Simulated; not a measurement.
# The crystal structure of KICl₂

KICl₂ in the monoclinic space group P2₁/c; a = 8.401 Å, b = 11.012 Å, c = 12.081 Å and β = 107.7°. Cell and atoms were relaxed with PBEsol.

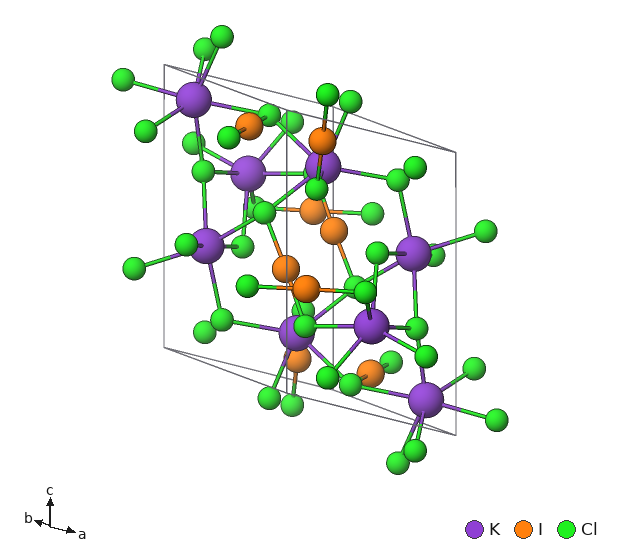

The frame is the conventional cell. Atoms beyond the cell are drawn where they complete the neighbours of those inside.

Each K has six Cl neighbours, 3.13–3.26 Å away. Around each I lie two Cl, in a straight line, 2.55–2.56 Å away. Each Cl is bound to one I and three K. The bonds link all atoms into one three-dimensional net.

The conventional cell holds 8 formula units in 1064.6 Å³, which makes a density of 2.96 g/cm³. The structure is taken as given: this run doesn't tell whether it is the form that the compound takes at room conditions.

The run (cell relaxation, PBEsol, KICl2, 32 atoms, k-mesh 4×3×3, cutoff 420 eV) took 92 s on 4 threads of Intel Xeon 6975P-C (Granite Rapids), shared host.
